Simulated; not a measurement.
# Angle-resolved view of trilayer T-VS2, part 3 of 4

Aim: the bands that angle-resolved photoemission would see on trilayer T-VS2, and the vacuum level.

DFT, PBEsol, plane-wave PAW, default files, scalar-relativistic.

So far. Step 2 (The crystal that the slab is cut from): The run ends at a pressure of -5.29 GPa, with forces up to 0.082 eV/Å. Step 3 (Relaxation): Moves this large partly reflect the lattice, which isn't this functional's own: the parent crystal stands at -5.3 GPa.

## Step 4: Layer-resolved bands, DOS and potential

This is the main run. States are solved along the surface zone's path and weighed by where they lie along the normal, since photoemission sees the top layers.

File input.yaml:

```yaml
crystal:
  lattice:
    - [3.2685498829, 3.0e-10, 0.0]
    - [-1.6342749417, 2.830647232, 0.0]
    - [0.0, 0.0, 30.1288264768]
  atoms:
    - { symbol: S, position: [0.6666666667, 0.3333333333, 0.7298984356] }
    - { symbol: V, position: [0.0, 0.0, 0.6829258398], spin: 2.0 }
    - { symbol: S, position: [0.3333333333, 0.6666666667, 0.6364665829] }
    - { symbol: S, position: [0.0, 0.0, 0.5465782468] }
    - { symbol: V, position: [0.3333333333, 0.6666666667, 0.5], spin: 2.0 }
    - { symbol: S, position: [0.6666666667, 0.3333333333, 0.4534217532] }
    - { symbol: S, position: [0.3333333333, 0.6666666667, 0.3635334171] }
    - { symbol: V, position: [0.6666666667, 0.3333333333, 0.3170741602], spin: 2.0 }
    - { symbol: S, position: [0.0, 0.0, 0.2701015644] }
magnetization:
  spin_polarized: true
kpoints:
  mp_grid: { grid: [12, 12, 1] }
scf:
  occupations: { method: fermi_dirac, width: 0.05 }
  n_extra_bands: 9
hamiltonian:
  xc: pbesol
  pseudopotentials: { kind: paw }
output:
  forces: true
  write_potential: true
  volumetric_format: []
  efg: { contact_densities: true }
  dos:
    projected: true
    de: 0.05
    e_range: [-30, 12]
    method: { smearing: { sigma: 0.15, scheme: gaussian } }
  eigenstates:
    kpoints:
      - [0.33333333, 0.33333333, 0.0]
      - [0.31666667, 0.31666667, 0.0]
      - [0.3, 0.3, 0.0]
      - [0.28333333, 0.28333333, 0.0]
      - [0.26666667, 0.26666667, 0.0]
      - [0.25, 0.25, 0.0]
      # [... 40 more points ...]
      - [0.36666667, 0.26666667, 0.0]
      - [0.35, 0.3, 0.0]
    e_range: [-8.0, 4.0]
    unfold:
      supercell_matrix: [[1, 0, 0], [0, 1, 0], [0, 0, 1]]
      layers:
        axis: 3
        edges: [0.116168, 0.31978, 0.464575, 0.535425, 0.68022, 0.883832]
```

On the command line:

```bash
> dft run input.yaml --threads 4 --pin off --max-ram 8192MiB --backend cpu --events-out ev --progress --plain --runs-dir out
```

Numbers of over 12 decimals in the logs are rounded to 6 here.

The program printed:

```text
[...]
Crystal: 9 atoms, lattice volume = 278.755 Å³
Basis set: ecut = 420 eV, 5537 PW (Γ), exchange–correlation on 48×48×432 points (8 copies of the dense FFT grid, shifted against one another)
Bands: 47, of which v1, the nominal top of the filled ones, is band 38 counted from 1 (37 counted from 0)
Symmetry: 12 space group operations
[...]
k-points: 19 of 144
[...]
Starting moments: Σ|m| = 6 μB on 3 of 9 sites
[...]
SCF iter   1: F=—  HF=-13977.404974 eV  |F-HF|=—  |Δ(HF+E_count)|=         —  Δρ=5.88e-2 (↑5.88e-2 ↓2.41e-2)  dr2=8.26e0  dr2_m=3.41e0  M=1.749 μB ∫|m|=2.513 μB  β_m=0.30  ethr=3.10e-3  ⟨swp⟩=7.6  Hψ=7873  notcnv=0
[...]
SCF iter  14: F=-13973.260048 eV  HF=-13973.260048 eV  |F-HF|=3.42e-10  |Δ(HF+E_count)|=  9.31e-10  Δρ=3.44e-7 (↑3.44e-7 ↓3.26e-7)  dr2=1.36e-9  dr2_m=7.08e-11  M=1.711 μB ∫|m|=2.176 μB  ethr=1.52e-11  ⟨swp⟩=6.1  Hψ=10335  notcnv=0
SCF 1 converged in 14 iterations: F = -13973.260048 eV  dr2 = 1.36e-9
[...]
SCF iter   3: F=—  HF=-13973.248224 eV  |F-HF|=—  |Δ(HF+E_count)|=   2.92e-3  Δρ=2.37e-4 (↑2.37e-4 ↓2.27e-4)  dr2=4.30e-3  dr2_m=1.69e-5  M=-0.566 μB ∫|m|=2.117 μB  ethr=1.33e-6  ⟨swp⟩=1.0  Hψ=5463  notcnv=0
an SCF along what the orbitals of the run's state read of its open shells (or to have them read: on a GPU, or by another smearing), with the run's symmetry operations kept, reached no lower state that the run goes on to. This is no proof of a minimum
[...]
SCF converged after 14 iterations
an eigenvalue changed by more than its tolerance at an iteration that met the thresholds in force, so the SCF went on 1 time: the last check found none over its tolerance
Magnetization: 1.7115 μB (38.3557 up, 36.6443 down)
Absolute magnetization: 2.1757 μB (∫|ρ↑−ρ↓|, with the PAW one-centre terms)
[...]
Per-site moments (μB) at R_I (Å): [(-0.025581, 0.973012), (0.516778, 0.969197), (-0.023137, 0.969197), (-0.024752, 0.970079), (0.511467, 0.970079), (-0.024752, 0.970079), (-0.023137, 0.969197), (0.516778, 0.969197), (-0.025581, 0.973012)]
Free energy (F): -13973.260048 eV
[...]
Internal energy: -13973.215289 eV  (E = F + TS)
E sigma→0 (E₀):  -13973.237668 eV
Entropy (-TS):   -0.044759 eV (-4.973 meV/atom)
Fermi energy:    2.517828 eV
[...]
--- Forces (eV/Å), atoms counted from 1 ---
  atom   1  S     -0.00000000    -0.00000000     0.06993884
  atom   2  V     -0.00000000    -0.00000000     0.08656236
  atom   3  S      0.00000000     0.00000000     0.04366741
  atom   4  S      0.00000000    -0.00000000    -0.01414879
  atom   5  V      0.00000000    -0.00000000     0.00000000
  atom   6  S     -0.00000000    -0.00000000     0.01414879
  atom   7  S      0.00000000    -0.00000000    -0.04366741
  atom   8  V      0.00000000     0.00000000    -0.08656236
  atom   9  S      0.00000000     0.00000000    -0.06993884
  max |Σ_I F_I| component: 4.16e-17 eV/Å
--- PAW observables at the nuclei: V_zz in 10²¹ V/m², potentials from the cell's mean, atoms counted from 1 ---
  atom   1  S  V_zz =    -5.433027   η = 0.0000   by run symmetry: allowed
            electrostatic potential = -1627.757020 V   contact ρ = 19704.107951 e/Å³   contact ρ_s (e/Å³): all electrons +0.068418, valence +0.053739
  atom   2  V  V_zz =    -4.970598   η = 0.0000   by run symmetry: allowed
[...]
atom   3  S  V_zz =    -3.647939   η = 0.0000   by run symmetry: allowed
[...]
atom   4  S  V_zz =    -3.772652   η = 0.0000   by run symmetry: allowed
[...]
atom   5  V  V_zz =    -4.927718   η = 0.0000   by run symmetry: allowed
[...]
atom   6  S  V_zz =    -3.772652   η = 0.0000   by run symmetry: allowed
[...]
atom   7  S  V_zz =    -3.647939   η = 0.0000   by run symmetry: allowed
[...]
atom   8  V  V_zz =    -4.970598   η = 0.0000   by run symmetry: allowed
[...]
atom   9  S  V_zz =    -5.433027   η = 0.0000   by run symmetry: allowed
[...]
--- Band table (eV; the first three rows and the last of 38) ---
  k-point 0 ↑: bands = [... 34 lower, 2.0055, 2.0055, 2.5363, 2.5733, 2.5733, 2.6901, 2.6901, 2.7659, ... 5 higher]
  k-point 1 ↑: bands = [... 34 lower, 1.7268, 1.9100, 2.3606, 2.3831, 2.4620, 2.8540, 2.9482, 2.9818, ... 5 higher]
  k-point 2 ↑: bands = [... 34 lower, 1.3383, 1.8821, 2.1533, 2.2132, 2.3053, 3.1390, 3.1759, 3.2306, ... 5 higher]
  k-point 18 ↓: bands = [... 34 lower, 0.0420, 0.1859, 3.3745, 3.3851, 3.3851, 3.6310, 3.6310, 3.7319, ... 5 higher]
```

The job ended after 43 s (4 threads of Arm Neoverse V2, shared host; peak memory 1.6 GiB).

Numbers from this step:

```
free energy                                    : -13973.2600 eV
energy at zero smearing                        : -13973.2377 eV
zero of energy                                 : Fermi level
share of occupied states in no projected shell : 0.0115 of the occupied states in the window
DOS at the Fermi level                         : 5.463 states/eV/cell
```

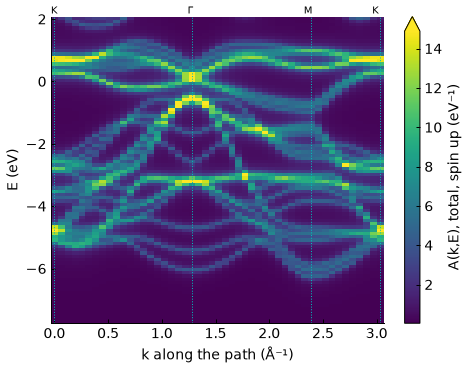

A(k,E), total, spin up over k along the path and E. Zero: Fermi level.

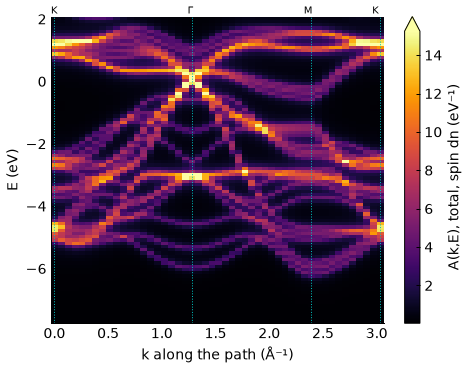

A(k,E), total, spin dn over k along the path and E. Zero: Fermi level.

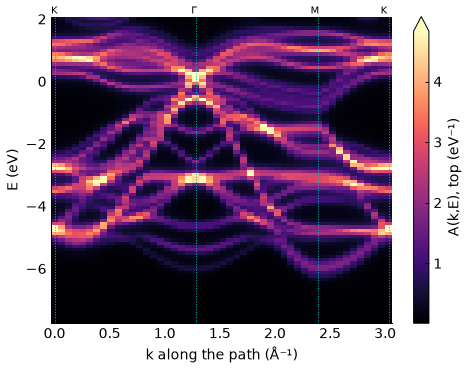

A(k,E), top over k along the path and E. Zero: Fermi level.

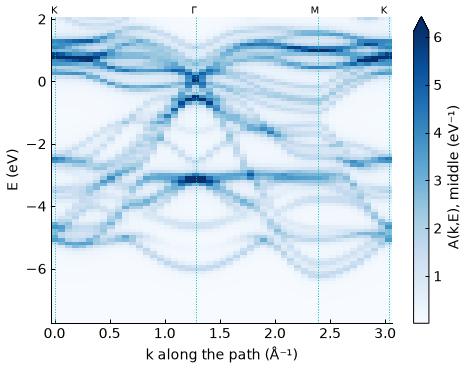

A(k,E), middle over k along the path and E. Zero: Fermi level.

Peaks of A(k,E) at the labelled points: for each region the eleven nearest the zero at most, each over 6 % of that point's highest, and the highest may be left out; weight and spread sum the levels within three half widths or 0.3 eV, so near peaks share levels. Peaks of the spectral function, the first 40 of 84 rows:

```tsv
point	weight on	E (eV)	A (1/eV)	weight near the peak	rms spread of levels (eV)
K	total	-5.04	18.39	9	0.118
K	total	-4.74	31.13	14	0.111
K	total	-3.72	9.548	6	0.122
K	total	-3.48	16.42	6	0.122
K	total	-2.74	20.05	10	0.132
K	total	-2.5	17.66	9	0.135
K	total	0.3	13.29	5	0.152
K	total	0.78	20.62	9	0.1
K	total	1.24	17.44	6	0.069
K	top	-4.74	6.781	2.692	0.092
K	top	-3.48	4.032	1.13	0.076
K	top	-2.76	5.642	2.079	0.089
K	top	0.3	2.565	0.87	0.146
K	top	0.72	4.134	1.75	0.095
K	top	0.84	3.803	2.028	0.152
K	top	1.22	3.762	1.177	0.06
K	middle	-4.66	3.779	1.522	0.107
K	middle	-3.72	1.219	0.774	0.12
K	middle	-3.48	2.139	0.774	0.12
K	middle	-2.5	4.653	1.613	0.073
K	middle	0.28	4.141	0.945	0
K	middle	0.6	4.453	2.602	0.106
K	middle	0.82	6.514	3.432	0.181
K	middle	1.12	4.6	2.617	0.176
K	middle	1.28	4.264	1.673	0.083
Γ	total	-3.18	27.92	12	0.082
Γ	total	-3.04	27.46	12	0.082
Γ	total	-2.58	9.206	2	0.009
Γ	total	-1.62	7.765	2	0.026
Γ	total	-0.52	28.16	8	0.057
Γ	total	0.06	49.48	19	0.082
Γ	total	0.48	11.45	7	0.162
Γ	total	0.9	6.108	3	0.194
Γ	total	1.1	5.407	2	0.099
Γ	top	-4.58	1.125	0.409	0.063
Γ	top	-3.16	5.132	2.142	0.081
Γ	top	-3.02	5.061	2.142	0.081
Γ	top	-2.58	1.735	0.378	0.009
Γ	top	-1.62	1.759	0.461	0.026
Γ	top	-0.52	5.047	1.44	0.059
```

The DOS has structure finer than the step of the table below, so its rows give means over 1 eV, whole bins alone (the curve runs from -16.3 to 1.77 eV). Peaks (eV: height): total -12.2: 14.2, -4.9: 9.32, -3.1: 14.7, 1.0: 12.8; S 3p -4.9: 7.41, -3.1: 8.51, -1.9: 6.27, 0.8: 2.96; V 3d -3.1: 5.69, 1.0: 9.81; S 3s -12.2: 12.6; V 4p* -4.8: 0.194, -3.1: 0.213, -1.9: 0.175, -0.1: 0.134.

* holds the states left over by the projection beside any projected weight of its own. Table of DOS by E, zero at the Fermi level; means over each step; values in states/eV/cell:

```tsv
E (eV)	total	S 3p	V 3d	S 3s	V 4p*	V 4s
-15	0.0306	3.2e-4	0	0.0175	2.4e-5	0.0128
-14	1.41	0.0484	0.00438	0.881	0.00486	0.466
-13	4.76	0.171	0.199	3.93	0.0283	0.418
-12	5.80	0.107	0.446	5.14	0.0298	0.0696
-11	0	0	0	0	0	0
-10	0	0	0	0	0	0
-9	0	0	0	0	0	0
-8	0	0	0	0	0	0
-7	7.8e-4	5.6e-4	1.3e-4	0	5.3e-6	7.7e-5
-6	1.72	1.25	0.294	0.0349	0.0173	0.123
-5	7.35	5.64	1.20	0.169	0.133	0.211
-4	5.99	4.09	1.50	0.190	0.115	0.102
-3	10.5	6.54	3.52	0.232	0.175	0.0703
-2	7.07	5.44	1.26	0.180	0.152	0.0401
-1	3.76	2.43	1.21	0.0457	0.0752	0.00778
0	5.87	1.30	4.36	0.0558	0.122	0.0310
1	10.6	2.32	8.04	0.0291	0.107	0.0795
```

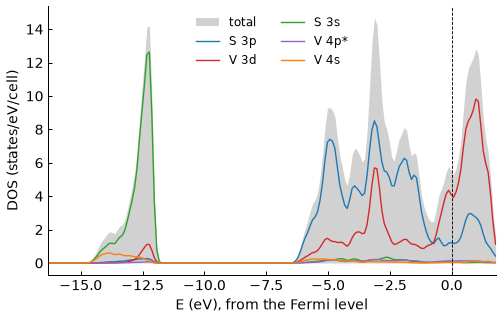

DOS, plotted against E.

This run's widths, added to any smearing of the DOS itself: Gaussian 0.45 eV, Lorentzian 0.2 eV plus 0.08 an eV of depth. Intensity against binding energy, zero at the Fermi level; values in % of the maximum within 13 eV:

```tsv
binding energy (eV)	21.2 eV	100 eV	1486.7 eV	5950 eV
-1	2.66	2.85	1.64	0.707
0	35.5	43.7	13.2	3.66
1	40.2	39.6	22.4	7.07
2	66.4	58.2	44.3	15.7
3	99.1	98.9	56.1	18.8
4	60.4	56.4	39.1	14.7
5	55.2	47.0	39.1	15.0
6	18.5	16.0	14.1	6.21
7	4.05	3.92	4.33	2.64
8	1.82	2.20	3.56	2.82
9	1.08	1.94	4.58	4.14
10	0.729	2.54	7.96	7.67
11	0.529	5.59	20.4	20.2
12	-	20.6	79.0	78.9
13	-	18.8	77.2	77.6
14	-	7.23	31.7	32.2
15	-	2.71	11.4	11.6
16	-	1.31	5.09	5.09
```

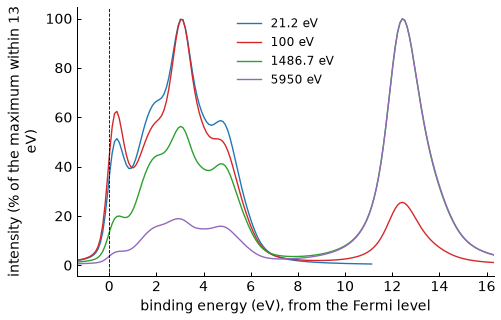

Intensity, plotted against binding energy.

Maxima picked by a test of local sharpness, so broad peaks and shoulders can be missing; peaks within 0.45 eV of a curve's cut are left out. Valence peaks, by row:

```tsv
photon energy (eV)	binding energy (eV)	height (% of the maximum within 13 eV)	main shell	its share (%)
21.2	4.75	58.62	S 3p	69.07
21.2	3.05	100	S 3p	51
21.2	0.3	51.43	V 3d	78.74
100	12.4	25.5	S 3s	71.87
100	3.05	100	V 3d	67.34
100	0.3	62.67	V 3d	88.78
1487	12.45	100	S 3s	96.78
1487	4.75	41.18	S 3p	75.26
1487	3.05	56.29	S 3p	69.15
1487	0.4	19.98	S 3p	45.6
5950	12.45	100	S 3s	97.91
5950	4.75	15.83	S 3p	56.84
5950	2.95	18.9	S 3p	59.27
```

The planar mean, electrostatic potential oscillates, so the rows of the table below give means over windows of 3.49 Å about each position, cut where the curve ends. Its maxima inside the range that stand out by 2 % of the span (Å: eV): 8.8: -6.64, 10.3: -6.95, 12.3: 4.31, 14.2: -6.92, 15.9: -6.92, 17.9: 4.31, 19.8: -6.95, 21.3: -6.64. Its minima: 8.4: -7.58, 9.6: -9.16, 10.7: -7.71, 13.8: -7.66, 15.1: -9.19, 16.3: -7.66, 19.4: -7.71, 20.5: -9.16, 21.8: -7.58.

From the Fermi level. Table of planar mean, electrostatic potential by z; means over each step:

```tsv
z (Å)	planar mean, electrostatic potential (eV)
1.75	5.67
5.24	5.55
8.73	-5.78
12.21	-2.45
15.71	-6.42
19.20	-4.03
22.69	-0.783
26.18	5.66
29.67	5.67
```

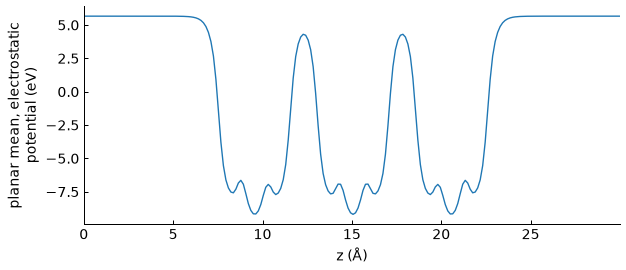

Planar mean, electrostatic potential against z.

The intensity has structure finer than the step of the table below, so its rows give means over 1 eV, whole bins alone (the curve runs from -16.3 to 1.38 eV). Peaks (eV: height): S K-beta -2.9: 100.0; S K-beta, E along x -3.1: 101; S K-beta, E along y -3.1: 101; S K-beta, E along z -2.3: 109; S L2,3 -12.4: 99.8.

Shapes are the site's partial DOS without matrix elements, which overweights lines from ligand s bands. Intensity against emission energy less the core level's binding energy, zero at the Fermi level; means over each step; values in % of the unpolarised maximum:

```tsv
emission energy less the core level's binding energy (eV)	S K-beta	S K-beta, E along x	S K-beta, E along y	S K-beta, E along z	S L2,3	V L-alpha
-15	0.948	0.889	0.889	1.06	11.2	0.963
-14	1.64	1.52	1.52	1.89	32.1	2.34
-13	2.48	2.27	2.27	2.90	78.2	6.83
-12	2.38	2.15	2.15	2.84	77.6	8.03
-11	1.89	1.80	1.80	2.05	22.7	3.09
-10	2.09	2.09	2.09	2.09	7.31	1.54
-9	2.91	2.97	2.97	2.79	3.62	1.43
-8	4.87	5.04	5.04	4.51	2.23	1.94
-7	11.1	11.8	11.8	9.78	1.67	4.19
-6	34.7	36.9	36.9	30.3	2.29	15.5
-5	72.1	75.3	75.3	65.8	4.43	36.8
-4	84.7	85.3	85.3	83.5	5.22	61.2
-3	98.0	97.4	97.4	99.1	5.87	91.9
-2	88.5	81.1	81.1	103	4.91	55.5
-1	52.3	45.7	45.7	65.4	2.07	53.8
0	19.7	16.0	16.0	26.7	1.19	53.9
```

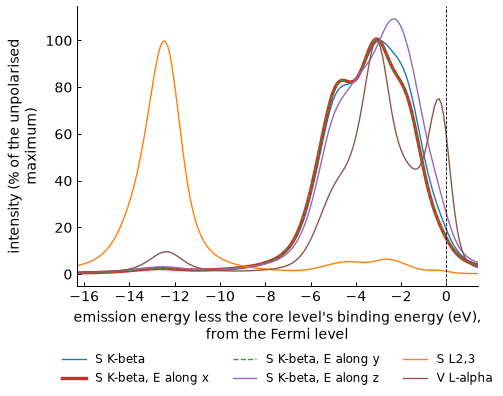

Intensity against emission energy less the core level's binding energy.

Sums over each group's atoms; left-over states aren't shared out by site. Site centres, by row:

```tsv
group	element	shell	occupied states	centre of occupied part (eV)	centre up to the window's top (eV)
layer 1	S	3s	1.811	-11.83	-11.78
layer 1	S	3p	4.385	-3.273	-2.808
layer 2	V	4s	0.5119	-10.07	-9.333
layer 2	V	3d	3.826	-3.165	-1.15
layer 3	S	3s	1.808	-11.91	-11.83
layer 3	S	3p	4.381	-3.457	-2.996
middle	V	4s	0.5131	-10.1	-9.347
middle	V	3d	3.833	-3.167	-1.151
other layers	S	3s	7.235	-11.88	-11.81
other layers	S	3p	17.53	-3.401	-2.935
other layers	V	4s	0.5119	-10.07	-9.333
other layers	V	3d	3.826	-3.165	-1.15
```

Recipe: projected DOS times atomic cross section and asymmetry factor (linear light, 54.7° from the polarisation), occupied states only, Fermi edge at 20 K, a Lorentzian width of 0.2 eV growing by 0.08 eV per eV of binding energy, and a resolution of 0.45 eV. Each atom is damped by exp[−depth/(λ cos θ)], θ = 0° from the normal, λ from the universal curve. Curves are cut 10 eV under the photon energy, above any shell that the free atom's threshold puts out of reach, or at the lower edge of the window: 11.2 eV at 21.2 eV, 16.4 eV at 100 eV, 16.4 eV at 1486.7 eV and 16.4 eV at 5950 eV. A star in tables and legends marks shells that hold the states left over by the projection (1.1 % of the filled ones), a stand-in for orbitals that the files don't project on. Matrix elements of the solid and inelastic losses aren't modelled, nor non-dipole terms, which matter above 3 keV.

How the area divides among the shells (%):

```tsv
shell	21.2 eV	100 eV	1486.7 eV	5950 eV
S 3s	0.0	11.7	54.8	80.2
S 3p	56.6	31.5	34.7	14.6
V 4s	0.1	0.3	2.0	3.9
V 3d	43.2	56.4	8.2	1.2
```

Regions along c: top from 20.5 to 26.6 Å, middle from 14.0 to 16.1 Å. The top region's edge passes close to a layer, so the weights are only a guide.

States with weight above 0.08 nearest the zero at K of the zone, within the window kept, -6.3 to 2.1 eV (levels that the program groups as degenerate share a row):

```tsv
E (eV)	weight, total	weight, top	weight, middle	spin
0.29	1.00	0.00	0.94	up
0.29	2.00	0.58	0.00	up
0.60	2.00	0.29	0.79	up
0.70	1.00	0.29	0.01	up
0.72	1.00	0.29	0.00	up
0.78	2.00	0.30	0.86	up
0.86	1.00	0.00	0.93	down
0.87	2.00	0.57	0.01	down
1.11	2.00	0.28	0.83	down
1.21	1.00	0.29	0.01	down
```

States with weight above 0.08 nearest the zero at Γ of the zone, within the window kept, -6.3 to 2.1 eV (levels that the program groups as degenerate share a row):

```tsv
E (eV)	weight, total	weight, top	weight, middle	spin
0.00	2.00	0.24	0.26	down
0.02	1.00	0.21	0.24	up
0.03	2.00	0.09	1.52	down
0.06	2.00	0.20	0.31	up
0.06	2.00	0.52	0.11	down
0.07	2.00	0.51	0.05	down
0.15	2.00	0.45	0.22	down
0.17	2.00	0.51	0.01	up
0.21	2.00	0.30	0.22	down
0.25	2.00	0.31	0.21	up
```

The largest force component on a free atom is 0.087 eV/Å. The relaxation held a dispersion term that this run leaves out, so the two needn't agree; the term doesn't enter the levels. At the Fermi level the DOS is 5.46 states/eV a cell, and on the broadened curves V 3d holds 74 % of the total there.

[end of part 3 of 4]

[Logs are printed without paths, hosts, clocks, repeated set-up lines and the standing remarks that a program may print on its own settings, such as how far it seeks lower states.]

[Hosts, paths, dates, database ids (printed as entryN), source tags and the programs' standing remarks are cut or masked in the printed files.]

[Maps of the electrostatic potential energy from the program leave out the sawtooth potential of an applied field or a dipole correction, so their vacuum need not be flat; work functions include it.]
